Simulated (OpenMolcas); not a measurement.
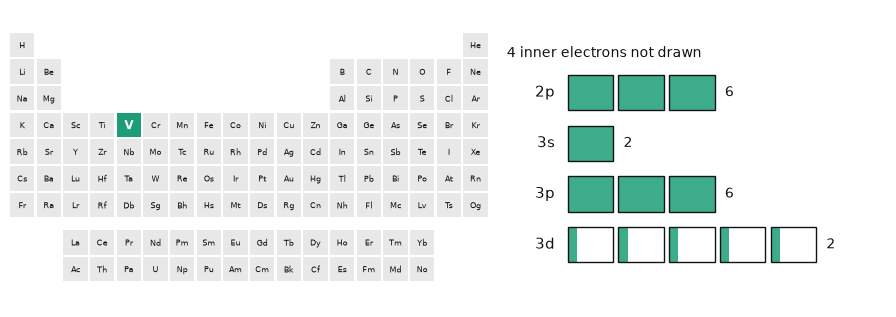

*Left, the place of vanadium in the periodic table; right, the outer shells of the leading configuration of the lowest level: a box for each of the 2l + 1 orbitals, shaded by the share of the shell that is filled, with the electron count at the right.*

## Multiconfigurational calculation for V³⁺

V³⁺, among 6 point charges of −1 e at 2.03 Å, tetragonal octahedron (D4h), axial distortion 0.96, whose field is part of the energies. Computed at this level: state-averaged CASSCF, active space 2 electrons in the shell 3d, basis ANO-RCC-VDZP, DKH2 scalar Hamiltonian, spin-orbit coupling by RASSI with atomic mean-field integrals (OpenMolcas).

**The input**
```
&GATEWAY
Coord
1

V 0.0 0.0 0.0
Basis=ANO-RCC-VDZP
Group=XYZ
NoMove
AngMom=0.0 0.0 0.0
AMFI
XField
3 Angstrom 0
2.030000 0.000000 0.000000 -1.000000
0.000000 2.030000 0.000000 -1.000000
0.000000 0.000000 1.948800 -1.000000
&SEWARD
&RASSCF
FileOrb=start.orb
Symmetry=1
Spin=3
nActEl=2 0 0
Inactive=3 6
Ras2=5 0
CIRoot=10 10 1
SDav=10
CIMx=300
Iter=120 100
PrWF=0.3
OrbListing=Nothing
MaxOrb=0
>>> COPY $Project.JobIph JOB001
&RASSCF
FileOrb=start.orb
Symmetry=1
Spin=1
nActEl=2 0 0
Inactive=3 6
Ras2=5 0
CIRoot=15 15 1
SDav=15
CIMx=300
Iter=120 100
PrWF=0.3
OrbListing=Nothing
MaxOrb=0
>>> COPY $Project.JobIph JOB002
&RASSI
NrOfJobIphs=2 10 15
1 2 3 4 5 6 7 8 9 10
1 2 3 4 5 6 7 8 9 10 11 12 13 14 15
IphNames
JOB001
JOB002
EJob
SpinOrbit
DIPRint=1.0
SOCoupling=1000.0
Subsets=2
Property=9
'ANGMOM' 1 'ANGMOM' 2 'ANGMOM' 3 'MLTPL  1' 1 'MLTPL  1' 2 'MLTPL  1' 3
'AMFI' 1 'AMFI' 2 'AMFI' 3
SOProperty=3
'ANGMOM' 1 'ANGMOM' 2 'ANGMOM' 3
```

The file start.orb holds starting orbitals from an earlier step. A driver script formed the levels outside the program, from RASSI's spin-orbit matrix and the active-space energies, averaged over the components of each term or state.

Hardware: 1 thread of Arm Neoverse V1, 24 GiB of memory available, shared host.

Command:
```bash
OMP_NUM_THREADS=1 MOLCAS_MEM=1689 MOLCAS_PROJECT=a pymolcas a.inp > a.log  # once for each step of the input, in one work folder
```

**The program's output (extracts)**
```
--- SEWARD ---
Basis set label: V.ANO-RCC...5S4P2D1F.

      Electronic valence basis set:
      ------------------
      Associated Effective Charge  23.000000 au
      Associated Actual Charge     23.000000 au
      Nuclear Model: Point charge

      Shell  nPrim  nBasis  Cartesian Spherical Contaminant
         s      21       5        X
         p      15       4        X
         d      10       2                 X
         f       6       1                 X
                  Relativistic Douglas-Kroll-Hess integrals:
                    - DKH order of Hamiltonian: 2
                    - DKH order of Properties : 0
                  Atomic mean-field integrals
--- RASSCF ---
Wave function specifications:
      -----------------------------

      Number of closed shell electrons          18
      Number of electrons in active shells       2
      Max number of holes in RAS1 space          0
      Max nr of electrons in RAS3 space          0
      Number of inactive orbitals                9
      Number of active orbitals                  5
      Number of secondary orbitals              20
      Spin quantum number                      1.0
      State symmetry                             1
Orbital specifications:
      -----------------------

      Symmetry species                           1   2
                                                ag  au
      Frozen orbitals                            0   0
      Inactive orbitals                          3   6
      Active orbitals                            5   0
      RAS1 orbitals                              0   0
      RAS2 orbitals                              5   0
      RAS3 orbitals                              0   0
      Secondary orbitals                         7  13
      Deleted orbitals                           0   0
      Number of basis functions                 15  19
      Number of CSFs                            10
      Number of root(s) required                10
      Iter CI   SX   CI       RASSCF       Energy    max ROT     max BLB   max BLB  Level Ln srch  Step   QN
          iter iter root      energy       change     param      element    value   shift minimum  type update
 Nr of preliminary CI iterations:   1
        1   1    6    0  -950.94779310    0.00E+00   2.26E-01*   6  12 2 -3.28E-01*  0.28   0.00    SX    NO
        2   1    6    0  -951.11054491   -1.63E-01* -1.21E-02    4  10 2  1.01E-01*  0.45   0.00    SX    NO
        3   1    5    0  -951.11477453   -4.23E-03* -7.88E-03    2  11 2  6.03E-03*  0.44   0.00    SX    NO
        4   1    5    0  -951.11494548   -1.71E-04* -9.76E-04    4  10 2  3.75E-03*  0.44   0.00    SX    NO
        5   1    4    0  -951.11495463   -9.15E-06* -5.20E-04    4  10 2  5.72E-04*  0.44   1.28    QN   YES
        6   1    3    0  -951.11495522   -5.91E-07* -2.16E-05    5   8 2 -3.34E-05   0.44   0.99    QN   YES
        7   1    3    0  -951.11495522   -1.36E-09  -1.41E-06    6  12 2 -5.77E-06   0.44   1.04    QN   YES
      Convergence after  7 iterations
        8   1    3    0  -951.11495522   -3.23E-11  -1.41E-06    6  12 2 -9.37E-07   0.44   1.04    QN   YES
      Natural orbitals and occupation numbers for root  1
      sym 1:   0.858151   0.858151   0.000000   0.141849   0.141849
      Natural orbitals and occupation numbers for root  2
      sym 1:   0.858151   0.141849   0.141849   0.858151   0.000000
      Natural orbitals and occupation numbers for root  3
      sym 1:   0.168934   0.831066   0.000000   0.831066   0.168934
::    RASSCF root number  1 Total energy:   -951.14580235
::    RASSCF root number  2 Total energy:   -951.14580235
::    RASSCF root number  3 Total energy:   -951.14470519
::    RASSCF root number  4 Total energy:   -951.13513881
::    RASSCF root number  5 Total energy:   -951.13513881
::    RASSCF root number  6 Total energy:   -951.13403235
::    RASSCF root number  7 Total energy:   -951.12179743
::    RASSCF root number  8 Total energy:   -951.06546200
::    RASSCF root number  9 Total energy:   -951.06083644
::    RASSCF root number 10 Total energy:   -951.06083644
--- RASSCF ---
Wave function specifications:
      -----------------------------

      Number of closed shell electrons          18
      Number of electrons in active shells       2
      Max number of holes in RAS1 space          0
      Max nr of electrons in RAS3 space          0
      Number of inactive orbitals                9
      Number of active orbitals                  5
      Number of secondary orbitals              20
      Spin quantum number                      0.0
      State symmetry                             1
Orbital specifications:
      -----------------------

      Symmetry species                           1   2
                                                ag  au
      Frozen orbitals                            0   0
      Inactive orbitals                          3   6
      Active orbitals                            5   0
      RAS1 orbitals                              0   0
      RAS2 orbitals                              5   0
      RAS3 orbitals                              0   0
      Secondary orbitals                         7  13
      Deleted orbitals                           0   0
      Number of basis functions                 15  19
      Number of CSFs                            15
      Number of root(s) required                15
      Iter CI   SX   CI       RASSCF       Energy    max ROT     max BLB   max BLB  Level Ln srch  Step   QN
          iter iter root      energy       change     param      element    value   shift minimum  type update
 Nr of preliminary CI iterations:   1
        1   1    4    0  -951.04249682    0.00E+00  -1.49E-02    8  15 1 -7.01E-03*  0.44   0.00    SX    NO
        2   1    5    0  -951.04310473   -6.08E-04* -1.62E-03    6  12 2 -6.66E-03*  0.43   0.00    SX    NO
        3   1    4    0  -951.04313640   -3.17E-05* -7.31E-04    6  12 2 -8.80E-04*  0.43   0.00    SX    NO
        4   1    4    0  -951.04313852   -2.12E-06* -1.58E-04    6  12 2 -3.42E-04*  0.43   0.00    SX    NO
        5   1    4    0  -951.04313867   -1.52E-07* -6.64E-05    6  12 2 -7.49E-05   0.43   1.37    QN   YES
        6   1    3    0  -951.04313868   -1.22E-08*  3.04E-06    6   9 2  2.49E-06   0.43   1.00    QN   YES
        7   1    3    0  -951.04313868   -1.10E-11   1.59E-06    5  11 2  7.15E-07   0.43   1.29    QN   YES
      Convergence after  7 iterations
        8   1    3    0  -951.04313868   -3.52E-12   1.59E-06    5  11 2  1.21E-07   0.43   1.29    QN   YES
      Natural orbitals and occupation numbers for root  1
      sym 1:   0.706986   0.706986  -0.000000   0.293014   0.293014
      Natural orbitals and occupation numbers for root  2
      sym 1:   0.706986   0.706986   0.000000   0.293014   0.293014
      Natural orbitals and occupation numbers for root  3
      sym 1:   0.616329   0.616329   0.383671   0.383671  -0.000000
::    RASSCF root number  1 Total energy:   -951.08049329
::    RASSCF root number  2 Total energy:   -951.08049329
::    RASSCF root number  3 Total energy:   -951.07869469
::    RASSCF root number  4 Total energy:   -951.07712152
::    RASSCF root number  5 Total energy:   -951.07477408
::    RASSCF root number  6 Total energy:   -951.04578614
::    RASSCF root number  7 Total energy:   -951.04578614
::    RASSCF root number  8 Total energy:   -951.04392850
::    RASSCF root number  9 Total energy:   -951.04225461
::    RASSCF root number 10 Total energy:   -951.03987692
::    RASSCF root number 11 Total energy:   -951.03601478
::    RASSCF root number 12 Total energy:   -951.03601478
::    RASSCF root number 13 Total energy:   -951.03455439
::    RASSCF root number 14 Total energy:   -951.03223986
::    RASSCF root number 15 Total energy:   -950.89904724
--- RASSI ---
SPIN-FREE ENERGIES:
  (Shifted by EMIN (a.u.) =       -951.1458023483)

 SF State       Relative EMIN(au)   Rel lowest level(eV)    D:o, cm**(-1)      L_eff

     1             0.0000000000        0.0000000000              0.0000         3.0
     2             0.0000000000        0.0000000000              0.0000         3.0
     3             0.0010971546        0.0298550966            240.7976         3.0
     4             0.0106635358        0.2901695928           2340.3756         3.0
     5             0.0106635358        0.2901695928           2340.3756         3.0
     6             0.0117699968        0.3202779290           2583.2157         3.0
     7             0.0240049136        0.6532069752           5268.4696         3.0
    11             0.0653090547        1.7771499117          14333.6807         2.1
    12             0.0653090547        1.7771499117          14333.6807         2.1
    13             0.0671076587        1.8260924201          14728.4286         2.1
    14             0.0686808270        1.8689005115          15073.6992         2.4
    15             0.0710282714        1.9327777274          15588.9037         2.3
     8             0.0803403510        2.1861723219          17632.6689         1.0
    10             0.0849659086        2.3120401578          18647.8615         1.0
     9             0.0849659086        2.3120401578          18647.8615         1.0
    16             0.1000162037        2.7215795498          21951.0194         3.9
    17             0.1000162037        2.7215795498          21951.0194         3.9
    18             0.1018738494        2.7721286649          22358.7255         3.9
    19             0.1035477377        2.8176774865          22726.1016         4.0
    20             0.1059254242        2.8823776299          23247.9434         3.9
    21             0.1097875648        2.9874718295          24095.5853         4.0
    22             0.1097875648        2.9874718295          24095.5853         4.0
    23             0.1112479563        3.0272111083          24416.1042         3.8
    24             0.1135624840        3.0901926145          24924.0843         3.8
    25             0.2467551109        6.7145486296          54156.4870         0.2
     Dipole printing threshold changed to   1.00000000E+00
Eigenvalues of complex Hamiltonian:
   -----------------------------------
  (Shifted by EMIN (a.u.) =       -951.1458023483)

 SO State       Relative EMIN(au)   Rel lowest level(eV)    D:o, cm**(-1)     J-value

     1            -0.0010819238        0.0000000000              0.0000         1.8
     2            -0.0009477878        0.0036500264             29.4394         2.0
     3            -0.0004009007        0.0185315838            149.4673         2.0
     4            -0.0004009007        0.0185315838            149.4673         2.0
     5            -0.0002317111        0.0231354661            186.6001         2.0
     6             0.0007692989        0.0503743375            406.2964         2.2
     7             0.0013022441        0.0648765142            523.2644         3.1
     8             0.0013022441        0.0648765142            523.2644         3.1
     9             0.0018909679        0.0808965048            652.4743         3.2
    10             0.0104252398        0.3131258733           2525.5305         2.5
    11             0.0104574709        0.3140029280           2532.6044         2.5
    12             0.0105499721        0.3165200126           2552.9061         2.6
    13             0.0105499721        0.3165200126           2552.9061         2.6
    14             0.0108577093        0.3248939704           2620.4466         2.5
    15             0.0110259521        0.3294720898           2657.3716         2.8
    16             0.0118805855        0.3527278479           2844.9420         2.8
    17             0.0118805855        0.3527278479           2844.9420         2.8
    18             0.0120789833        0.3581265274           2888.4852         3.1
    19             0.0241339150        0.6861579315           5534.2369         2.9
    20             0.0241391020        0.6862990765           5535.3754         2.6
    21             0.0241391020        0.6862990765           5535.3754         2.6
    22             0.0652522934        1.8050460078          14558.6779         1.9
    23             0.0652522934        1.8050460078          14558.6779         1.9
    24             0.0670475766        1.8538981512          14952.6970         1.2
    25             0.0685651381        1.8951931031          15285.7632         2.1
    26             0.0709155072        1.9591499051          15801.6096         1.5
    27             0.0802902805        2.2142504812          17859.1345         1.3
    28             0.0803360787        2.2154967137          17869.1861         1.2
    29             0.0803360787        2.2154967137          17869.1861         1.2
    30             0.0844789008        2.3282286482          18778.4305         1.0
    31             0.0846265211        2.3322456006          18810.8294         1.3
    32             0.0850654114        2.3441884136          18907.1546         1.4
    33             0.0850654114        2.3441884136          18907.1546         1.4
    34             0.0855495141        2.3573615201          19013.4029         1.0
    35             0.0855841432        2.3583038253          19021.0031         1.0
    36             0.1000326408        2.7514674734          22192.0818         2.9
    37             0.1000326408        2.7514674734          22192.0818         2.9
    38             0.1018891276        2.8019850519          22599.5335         3.5
    39             0.1035573229        2.8473789584          22965.6601         1.6
    40             0.1059410440        2.9122433164          23488.8264         1.8
    41             0.1097972563        3.0171761964          24335.1672         3.8
Weights of the five most important spin-orbit-free states for each spin-orbit state.

 SO State  Total energy (au)           Spin-free states, spin, and weights
 -------------------------------------------------------------------------------------------------------
    1        -0.001082       1 1.0  0.4921    2 1.0  0.4921    6 1.0  0.0100    4 1.0  0.0028    5 1.0  0.0028
    2        -0.000948       2 1.0  0.4966    1 1.0  0.4966    4 1.0  0.0033    5 1.0  0.0033   13 0.0  0.0002
    3        -0.000401       2 1.0  0.4809    1 1.0  0.3270    3 1.0  0.1852    6 1.0  0.0050    5 1.0  0.0011
    4        -0.000401       1 1.0  0.4809    2 1.0  0.3270    3 1.0  0.1852    6 1.0  0.0050    4 1.0  0.0011
    5        -0.000232       3 1.0  0.4601    2 1.0  0.2589    1 1.0  0.2589    4 1.0  0.0109    5 1.0  0.0109
    6         0.000769       1 1.0  0.4959    2 1.0  0.4959    5 1.0  0.0041    4 1.0  0.0041   19 0.0  0.0001
    7         0.001302       3 1.0  0.8038    2 1.0  0.0947    1 1.0  0.0911    5 1.0  0.0046    4 1.0  0.0044
    8         0.001302       3 1.0  0.8038    1 1.0  0.0947    2 1.0  0.0911    4 1.0  0.0046    5 1.0  0.0044
    9         0.001891       3 1.0  0.5216    2 1.0  0.2381    1 1.0  0.2381    5 1.0  0.0010    4 1.0  0.0010
   10         0.010425       4 1.0  0.4425    5 1.0  0.4425    6 1.0  0.1138    1 1.0  0.0007    2 1.0  0.0007
   11         0.010457       4 1.0  0.4913    5 1.0  0.4913    7 1.0  0.0104    1 1.0  0.0033    2 1.0  0.0033
   12         0.010550       5 1.0  0.8859    6 1.0  0.0949    3 1.0  0.0098    7 1.0  0.0085    2 1.0  0.0005
```

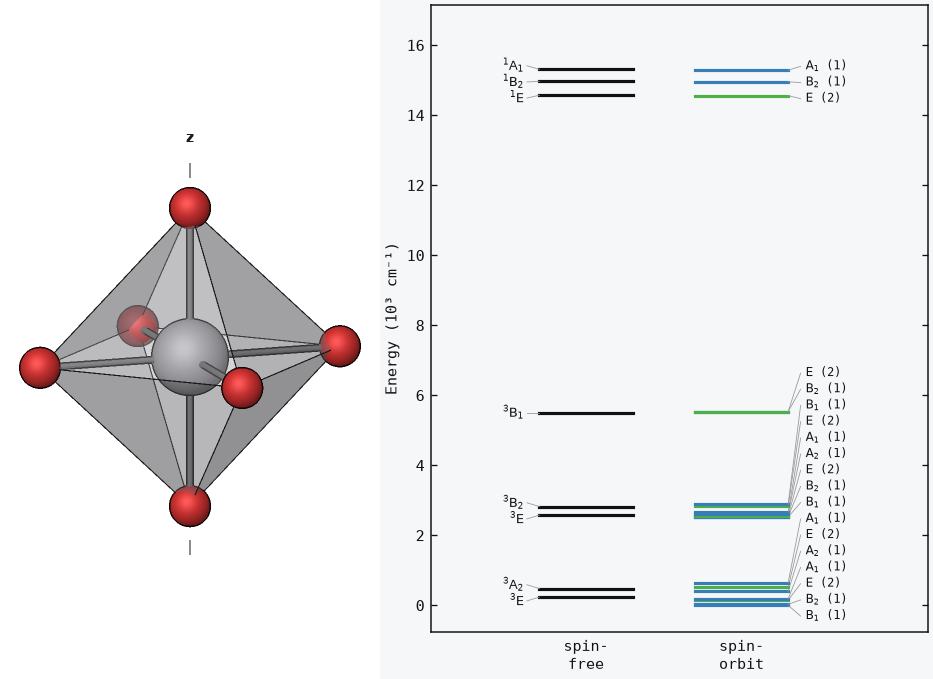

*V³⁺ (3d²) among 6 point charges of −1 e at 2.03 Å, arranged as: tetragonal octahedron (D4h), axial distortion 0.96, with its levels. Labels give the representation in O, Td, D4 or D3 as the site allows (double group for half-integer spin) where it could be assigned and, in brackets, the degeneracy; spin-free states, where drawn, share the zero of the spin-orbit levels.*

The ground level is B₁, non-degenerate, 100 % from states of spin multiplicity 3. The next level lies at 29 cm⁻¹ (B₂). The lowest spin-free state is ³E, from the free-ion F term; of the same spin there follow at 241 cm⁻¹ (³A₂), 2,340 cm⁻¹ (³E) and 2,580 cm⁻¹ (³B₂) above it.

**Summary**

```tsv
quantity	value
outcome	converged
energy of the lowest spin-free term	−951.14580 hartree
energy of the lowest spin-orbit level	−951.14688 hartree
largest spread among components of a term	0.0 cm⁻¹
wall time	4.9 s
```

**Notes**

Without dynamic correlation the splittings between terms come out too large, often by 20 to 50 %. To bear in mind: point charges lack covalency, field too small at true ligand charges.
